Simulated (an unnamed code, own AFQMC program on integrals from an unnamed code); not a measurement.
# BGeH (triplet): AFQMC on the coupled-cluster ladder at angle Ge1–B2–H3 = 180.0°, cc-pVDZ, part 2 of 2

unnamed code, Gaussian basis, and an in-house AFQMC program on its integrals; all values are calculated; cc-pVDZ, frozen cores. Earlier steps stand in the parts before.

## 13. CCSDT(Q) on UHF

File in.yaml:

```yaml
crystal:
  periodic: [false, false, false]
  atoms:
    - {symbol: Ge, position_ang: [0.000000, 0.000000, 1.689721]}
    - {symbol: B, position_ang: [0.000000, 0.000000, -0.250601]}
    - {symbol: H, position_ang: [0.000000, 0.000000, -1.439120]}
basis:
  gaussian: {orbitals: cc-pVDZ}
magnetization: {spin_polarized: true, initial_magnetization: 2}
correlation: {method: ccsdt_q, electrons: outside_noble_gas}
```

Launch:

```console
> dft run in.yaml --threads 1 --pin off --events-out ev --progress --plain --max-ram 1382MiB
```

The log of the run (excerpt; [...] marks lines left out):

```text
Functional definition: HF
  name "HF"
  cite "Fock, Z. Phys. 61, 126 (1930) doi:10.1007/BF01340294"
  parent pbe
[...]
852 factors; integrals over basis functions are off by at most 1.3e-7 eV
[...]
mean field -57158.02198511 eV, -2100.5185648541 hartree, gradient 8.2e-6 eV, S^2 2.015948; 6 other end points of the search recorded, 0 dependent functions left out
determinant -57158.02198511 eV, -2100.5185648541 hartree, with singles and doubles -57162.19873647 eV, -2100.6720576352 hartree
determinant -57155.86338896 eV, -2100.4392379085 hartree, with singles and doubles -57160.46232240 eV, -2100.6082455954 hartree
determinant -57155.35077050 eV, -2100.4203995276 hartree, with singles and doubles -57159.17099185 eV, -2100.5607900728 hartree
15 core orbitals not correlated: weight in the atoms' cores, before any rotation towards them, 0.999 or more for the frozen orbitals, at most 0.000 for the correlated occupied ones
reference -57158.02198511 eV, -2100.5185648541 hartree; 5, 3 occupied and 26, 28 virtual orbitals, 852 factors
second order -3.36969821 eV of doubles, -0.00000000 eV of singles
cycle   1  -3.94059705 eV  change   -5.7e-1 eV  update   7.7e-2
[...]
cycle  16  -4.36549879 eV  change    2.6e-7 eV  update   1.7e-7
perturbative correction -0.00980958 eV, -0.0003604955 hartree
Total energy: -57162.39729348 eV, -2100.6793544711 hartree
```

Run time: 4.8 s. Hardware: 1 thread of Intel Xeon 6975P-C (Granite Rapids), shared host.

From the report: ⟨S²⟩ of the determinant 2.016 (pure triplet: 2.00); correlation -4.3753 eV; T1 0.016; largest double amplitude 0.12.

## 14. Phaseless AFQMC, CISD trial on UHF

It reads the integrals that the CCSD(T) run on this determinant wrote.

Launch:

```console
> afqmc ham --method phaseless --trial cisd --walkers 60 --populations 1 --least-time 40 --time-step 0.005 --steps-per-block 50 --equilibration-blocks 28 --max-blocks 300 --target-error 0.00034 --factor-cut 1e-05 --start spin_pure --seed 4732 --release-times 0.24,0.51,0.99,1.62,2.4 --release-step 0.03 --release-every 4 --taylor-order 6
```

The log of the run:

```text
orbitals 31  electrons 5 3  factors 236 of 506
reference energy -2100.51856336 Eh
CCSD correlation -0.15349449 Eh in 10 cycles, weight of the determinant in the CISD state 0.8902
energy of the start -2100.671780 Eh
 block  time / (1/Eh)  mean weight  energy / Eh
     1     0.250  1.0008  -2100.670462
     2     0.500  0.9999  -2100.671177
     3     0.750  1.0013  -2100.672953
     4     1.000  1.0016  -2100.676392
     5     1.250  1.0008  -2100.678707
     6     1.500  0.9988  -2100.675434
     7     1.750  0.9987  -2100.677908
     8     2.000  0.9995  -2100.679053
     9     2.250  1.0000  -2100.679604
    10     2.500  1.0011  -2100.678470
    11     2.750  0.9997  -2100.680172
    16     4.000  0.9994  -2100.674650
    21     5.250  1.0005  -2100.674524
    26     6.500  0.9996  -2100.675771
    31     7.750  0.9994  -2100.678026
    36     9.000  1.0005  -2100.675348
    41    10.250  1.0015  -2100.673144
    46    11.500  0.9992  -2100.676834
    51    12.750  0.9995  -2100.675619
    56    14.000  1.0094  -2100.672905
    61    15.250  1.0009  -2100.678420
    66    16.500  0.9976  -2100.680650
    71    17.750  1.0009  -2100.677968
    76    19.000  1.0003  -2100.679414
    81    20.250  0.9981  -2100.677201
    86    21.500  0.9996  -2100.676589
    91    22.750  1.0011  -2100.675889
    96    24.000  0.9993  -2100.675358
   101    25.250  0.9999  -2100.675532
   106    26.500  0.9996  -2100.678267
   111    27.750  1.0017  -2100.676727
   116    29.000  1.0001  -2100.677785
   121    30.250  0.9986  -2100.677335
   126    31.500  1.0009  -2100.677085
   131    32.750  1.0010  -2100.674483
   136    34.000  1.0017  -2100.686181
   141    35.250  1.0002  -2100.677540
   146    36.500  1.0011  -2100.676540
   151    37.750  0.9997  -2100.679380
   156    39.000  1.0008  -2100.676306
   161    40.250  1.0002  -2100.681678
   166    41.500  0.9999  -2100.675918
   171    42.750  1.0000  -2100.676343
   176    44.000  1.0005  -2100.679420
   181    45.250  1.0001  -2100.676579
   186    46.500  1.0014  -2100.676941
   191    47.750  0.9996  -2100.677705
   196    49.000  1.0006  -2100.675198
   201    50.250  0.9992  -2100.681952
   206    51.500  0.9993  -2100.676053
blocks merged  error / Eh  count
     1  0.000184  180
     2  0.000235  90
     4  0.000294  45
     8  0.000328  22
    16  0.000396  11
released: time / (1/Eh)  energy / Eh  error  mean overlap
  0.24  -2100.677960  0.000331  0.9987
  0.51  -2100.678858  0.000449  0.9916
  0.99  -2100.678996  0.000381  0.9815
  1.62  -2100.678931  0.000384  0.9750
  2.40  -2100.679160  0.000376  0.9720
energy -2100.677460 +/- 0.000328 Eh
```

Energy -57162.3457 ± 0.0089 eV. Caveats: constraint bias not in the error. The error still grows with block length (0.0080 to 0.0108 eV), so the bar may be too small.

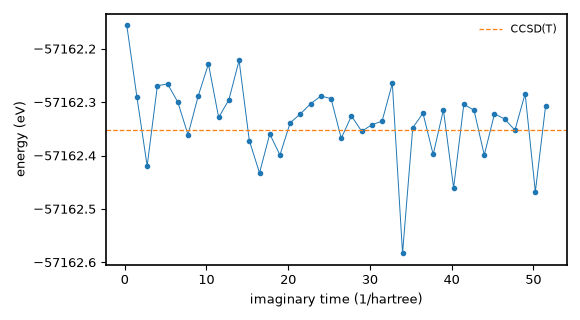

Block energies along the walk.

## 15. Phaseless AFQMC, single-determinant trial on UHF

It reads the integrals that the CCSD(T) run on this determinant wrote.

Launch:

```console
> afqmc ham --method phaseless --trial hf --walkers 120 --populations 1 --least-time 40 --time-step 0.005 --steps-per-block 20 --equilibration-blocks 112 --max-blocks 600 --target-error 0.00102 --factor-cut 1e-05 --start spin_pure --seed 6699 --taylor-order 6
```

The log of the run:

```text
orbitals 31  electrons 5 3  factors 236 of 506
reference energy -2100.51856336 Eh
CCSD correlation -0.15349449 Eh in 10 cycles, weight of the determinant in the CISD state 0.8902
energy of the start -2100.518800 Eh
 block  time / (1/Eh)  mean weight  energy / Eh
     1     0.100  1.0005  -2100.539998
     2     0.200  1.0003  -2100.564065
     3     0.300  1.0005  -2100.577777
     4     0.400  1.0016  -2100.585283
     5     0.500  1.0009  -2100.598995
     6     0.600  1.0006  -2100.611651
     7     0.700  1.0010  -2100.618770
     8     0.800  1.0000  -2100.625148
     9     0.900  1.0017  -2100.634751
    10     1.000  1.0010  -2100.637097
    18     1.800  1.0001  -2100.667066
    35     3.500  1.0000  -2100.694309
    52     5.200  1.0015  -2100.672443
    69     6.900  0.9999  -2100.682919
    86     8.600  1.0010  -2100.675405
   103    10.300  1.0003  -2100.661720
   120    12.000  0.9997  -2100.679659
   137    13.700  1.0018  -2100.659790
   154    15.400  1.0003  -2100.675344
   171    17.100  1.0018  -2100.679199
   188    18.800  0.9993  -2100.679828
   205    20.500  0.9987  -2100.683458
   222    22.200  0.9983  -2100.659708
   239    23.900  1.0012  -2100.698299
   256    25.600  0.9993  -2100.678318
   273    27.300  1.0002  -2100.679652
   290    29.000  1.0005  -2100.691407
   307    30.700  0.9994  -2100.674010
   324    32.400  1.0003  -2100.675821
   341    34.100  1.0001  -2100.662584
   358    35.800  1.0003  -2100.654259
   375    37.500  0.9993  -2100.678134
   392    39.200  0.9988  -2100.656880
   409    40.900  1.0008  -2100.682866
   426    42.600  1.0019  -2100.674001
   443    44.300  0.9996  -2100.672789
   460    46.000  0.9996  -2100.685047
   477    47.700  1.0002  -2100.699967
   494    49.400  1.0001  -2100.674516
   511    51.100  1.0002  -2100.664538
   528    52.800  1.0005  -2100.687359
   545    54.500  1.0004  -2100.673969
   562    56.200  1.0009  -2100.697332
   579    57.900  0.9996  -2100.667268
   596    59.600  1.0004  -2100.685015
   613    61.300  1.0009  -2100.671301
   630    63.000  1.0002  -2100.677674
   647    64.700  0.9996  -2100.687922
   664    66.400  1.0010  -2100.689680
   681    68.100  0.9995  -2100.669912
   698    69.800  0.9986  -2100.667483
blocks merged  error / Eh  count
     1  0.000612  600
     2  0.000827  300
     4  0.001104  150
     8  0.001444  75
    16  0.001684  37
    32  0.002068  18
    64  0.002176  9
energy -2100.676534 +/- 0.002068 Eh
```

Hardware: 1 thread of Intel Xeon 6975P-C (Granite Rapids), shared host.

Energy -57162.3205 ± 0.0563 eV. Caveats: constraint bias not in the error; error above the target.

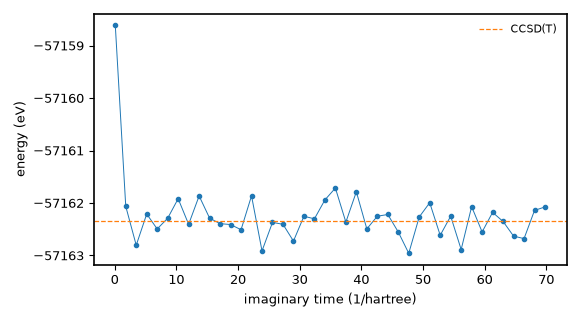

Block energies along the walk.

## 16. Free-projection AFQMC, CISD trial on UHF

It reads the integrals that the CCSD(T) run on this determinant wrote.

Launch:

```console
> afqmc ham --method free --trial cisd --walkers 60 --time-step 0.03 --max-blocks 80 --target-error 0.00034 --factor-cut 1e-05 --seed 4277 --times 0,0.3,0.6,1.2,1.8,2.4,3.6,4.8,6 --taylor-order 8
```

The log of the run:

```text
orbitals 31  electrons 5 3  factors 236 of 506
reference energy -2100.51856336 Eh
CCSD correlation -0.15349449 Eh in 10 cycles, weight of the determinant in the CISD state 0.8902
repeat  energy at the last time / Eh  error
    10  -2100.678297  0.001357
    20  -2100.679922  0.001136
    30  -2100.680031  0.000920
    40  -2100.679681  0.000688
    50  -2100.679955  0.000643
    60  -2100.679646  0.000582
    70  -2100.679952  0.000551
    80  -2100.679880  0.000517
time / (1/Eh)  energy / Eh  error  mean overlap
  0.00  -2100.671939  0.000073  1.1232
  0.30  -2100.674891  0.000120  1.1357
  0.60  -2100.676623  0.000134  1.1358
  1.20  -2100.678050  0.000157  1.1518
  1.80  -2100.678814  0.000201  1.1438
  2.40  -2100.679170  0.000224  1.1399
  3.60  -2100.679403  0.000302  1.1442
  4.80  -2100.679214  0.000354  1.1687
  6.00  -2100.679880  0.000517  1.1567
energy -2100.679880 +/- 0.000517 Eh
```

Energy -57162.4116 ± 0.0141 eV. Caveats: remainder of the start not in the error; error above the target.

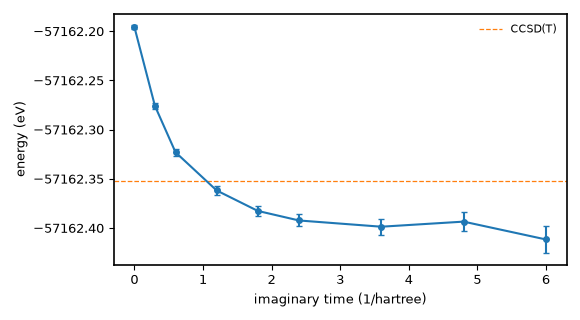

Energy against projection time, with error bars.

## 17. Phaseless AFQMC, CISD trial on UHF (settings varied)

It reads the integrals that the CCSD(T) run on this determinant wrote.

Launch:

```console
> afqmc ham --method phaseless --trial cisd --walkers 80 --populations 1 --least-time 40 --time-step 0.05 --steps-per-block 25 --equilibration-blocks 20 --max-blocks 80 --target-error 0.00068 --factor-cut 1e-06 --start determinant --seed 1305 --taylor-order 2
```

The log of the run:

```text
orbitals 31  electrons 5 3  factors 271 of 506
reference energy -2100.51856336 Eh
CCSD correlation -0.15349452 Eh in 10 cycles, weight of the determinant in the CISD state 0.8902
energy of the start -2100.672058 Eh
 block  time / (1/Eh)  mean weight  energy / Eh
     1     1.250  1.0204  -2100.675653
     2     2.500  1.0006  -2100.679840
     3     3.750  1.0134  -2100.675703
     4     5.000  0.9991  -2100.677847
     5     6.250  0.9984  -2100.676750
     6     7.500  0.9898  -2100.676598
     7     8.750  0.9971  -2100.677732
     8    10.000  1.0091  -2100.675666
     9    11.250  1.0012  -2100.680870
    10    12.500  0.9886  -2100.680587
    11    13.750  1.0014  -2100.678908
    12    15.000  1.0023  -2100.679371
    13    16.250  1.0043  -2100.675612
    14    17.500  0.9885  -2100.680468
    15    18.750  0.9899  -2100.677903
    16    20.000  1.0050  -2100.679553
    17    21.250  1.0049  -2100.677421
    18    22.500  1.0056  -2100.680224
    19    23.750  0.9964  -2100.679253
    20    25.000  1.0169  -2100.683551
    21    26.250  0.9929  -2100.679209
    22    27.500  1.0061  -2100.679297
    23    28.750  1.0157  -2100.676656
    24    30.000  0.9974  -2100.675616
    25    31.250  0.9979  -2100.677724
    26    32.500  0.9964  -2100.677877
    27    33.750  0.9875  -2100.680668
    28    35.000  0.9948  -2100.676982
    29    36.250  1.0010  -2100.683484
    30    37.500  0.9977  -2100.680276
    31    38.750  1.0067  -2100.677004
    32    40.000  1.0012  -2100.674923
    33    41.250  0.9914  -2100.675951
    34    42.500  0.9866  -2100.677047
    35    43.750  1.0055  -2100.678999
    36    45.000  1.0020  -2100.680209
    37    46.250  0.9915  -2100.680014
    38    47.500  1.0072  -2100.681813
    39    48.750  1.0108  -2100.677710
    40    50.000  1.0012  -2100.677669
    41    51.250  0.9901  -2100.674645
    42    52.500  0.9986  -2100.678806
    43    53.750  0.9979  -2100.681392
    44    55.000  1.0101  -2100.678793
    45    56.250  0.9776  -2100.677120
    46    57.500  0.9989  -2100.685138
    47    58.750  0.9886  -2100.682283
    48    60.000  1.0063  -2100.678074
    49    61.250  0.9863  -2100.683489
    50    62.500  0.9952  -2100.680325
    51    63.750  1.0094  -2100.681108
    52    65.000  0.9847  -2100.677408
    53    66.250  1.0078  -2100.681813
    54    67.500  0.9927  -2100.677599
    55    68.750  0.9995  -2100.679765
    56    70.000  0.9937  -2100.677315
    57    71.250  0.9930  -2100.681191
    58    72.500  1.0013  -2100.677235
    59    73.750  1.0068  -2100.678991
    60    75.000  0.9825  -2100.679597
blocks merged  error / Eh  count
     1  0.000379  40
     2  0.000400  20
     4  0.000313  10
energy -2100.679031 +/- 0.000400 Eh
```

Energy -57162.3885 ± 0.0109 eV. The run doesn't count as converged. Caveats: constraint bias not in the error; error not settled.

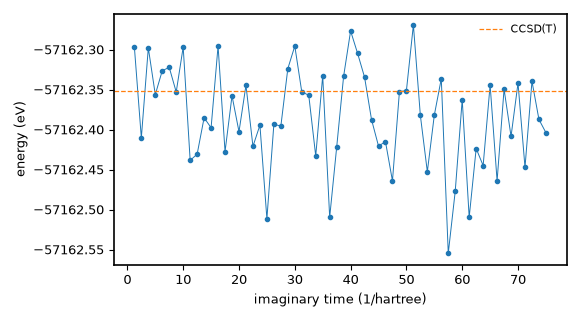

Block energies along the walk.

## 18. All levels side by side

On the ROHF determinant, counted from CCSDT(Q) (a yardstick, not exact):

```
                                                             level  energy (eV)  from CCSDT(Q) (kcal/mol)  statistical error (kcal/mol)
                                                                HF  -57157.9279                   +102.99                                       
                                                               MP2  -57161.3961                    +23.02                                       
                                                              CCSD  -57162.1933                     +4.63                                       
                                                           CCSD(T)  -57162.3493                     +1.04                                       
                                                          CCSDT(Q)  -57162.3942                      0.00                                       
Phaseless AFQMC, single-determinant trial, step 0.005, 120 walkers  -57162.2060                     +4.34                          1.18
          Free-projection AFQMC, CISD trial, step 0.03, 60 walkers  -57162.3984                     -0.10                          0.32
```

On the UHF determinant, counted from CCSDT(Q) (a yardstick, not exact):

```
                                                             level  energy (eV)  from CCSDT(Q) (kcal/mol)  statistical error (kcal/mol)
                                                                HF  -57158.0219                   +100.90                                       
                                                               MP2  -57161.3916                    +23.19                                       
                                                              CCSD  -57162.1987                     +4.58                                       
                                                           CCSD(T)  -57162.3519                     +1.05                                       
                                                          CCSDT(Q)  -57162.3973                      0.00                                       
               Phaseless AFQMC, CISD trial, step 0.005, 60 walkers  -57162.3457                     +1.19                          0.21
Phaseless AFQMC, single-determinant trial, step 0.005, 120 walkers  -57162.3205                     +1.77                          1.30
          Free-projection AFQMC, CISD trial, step 0.03, 60 walkers  -57162.4116                     -0.33                          0.32
```

The functionals' totals stand on their own zeros and serve differences with other points: PBE -57197.145 eV; r2SCAN -57206.071 eV; PBE0 -57198.743 eV; B3LYP -57208.281 eV; wB97M-V -57203.341 eV; B2PLYP -57194.636 eV.

## 19. Results

What follows sums up all 2 parts.

| quantity | value |
| --- | --- |
| CCSD(T) on ROHF from CCSDT(Q) | +1.04 kcal/mol |
| Phaseless AFQMC, single-determinant trial on ROHF from CCSDT(Q) | +4.34 ± 1.18 kcal/mol |
| Free-projection AFQMC, CISD trial on ROHF from CCSDT(Q) | -0.10 ± 0.32 kcal/mol |
| CCSD(T) on UHF from CCSDT(Q) | +1.05 kcal/mol |
| Phaseless AFQMC, CISD trial on UHF from CCSDT(Q) | +1.19 ± 0.21 kcal/mol |
| Phaseless AFQMC, single-determinant trial on UHF from CCSDT(Q) | +1.77 ± 1.30 kcal/mol |
| Free-projection AFQMC, CISD trial on UHF from CCSDT(Q) | -0.33 ± 0.32 kcal/mol |

Free projection has no constraint; at the last time it gives -0.10 ± 0.32 kcal/mol. On UHF the phaseless walk with the CISD trial lies +1.19 kcal/mol from CCSDT(Q), 6 times its error bar. Free projection has no constraint; at the last time it gives -0.33 ± 0.32 kcal/mol, and from a start that isn't spin pure other spins can mix in. Error bars are statistical and leave out the constraint, the time step and what remains of the start.
